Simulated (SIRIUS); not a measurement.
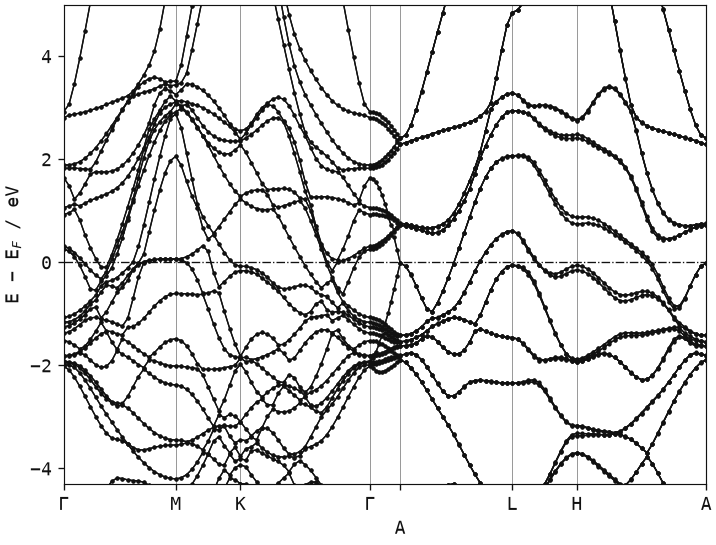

Band structure. Energies are counted from the Fermi level. The path runs straight from each named point to the next.

What lattice type does the k path imply?

A hexagonal (primitive) lattice: the path Γ–M–K–Γ–A–L–H–A runs through the special points of its Brillouin zone.

System: Tc, space group P6_3/mmc, 4 atoms in the cell.

```cif
data_structure
_symmetry_space_group_name_H-M 'P6_3/mmc'
_symmetry_Int_Tables_number 194
_cell_length_a 2.7394
_cell_length_b 2.7394
_cell_length_c 8.7697
_cell_angle_alpha 90.000
_cell_angle_beta 90.000
_cell_angle_gamma 120.000
_cell_volume 56.99
loop_
_atom_site_label
_atom_site_type_symbol
_atom_site_symmetry_multiplicity
_atom_site_Wyckoff_symbol
_atom_site_fract_x
_atom_site_fract_y
_atom_site_fract_z
_atom_site_occupancy
Tc1 Tc 2 c 0.66667 0.33333 0.75000 1
Tc2 Tc 2 a 0.00000 0.00000 0.50000 1
```

Computed with SIRIUS: PBE, all-electron FP-LAPW, spin-orbit coupling, no magnetisation, 11×11×3 k mesh, Fermi-Dirac smearing of 0.05 eV.

Metal, semiconductor or insulator?

A metal: bands cross the Fermi level along this path.

The k mesh is thin for a metal, so its Fermi level is uncertain. Bands are joined in order of energy, so crossings between the computed points show as kinks or gaps.

Cost: the PBE band structure with spin-orbit coupling behind this (4 atoms in its input) needed 5.9 min of wall time on one thread of Arm Neoverse V2. The host was shared with other jobs.
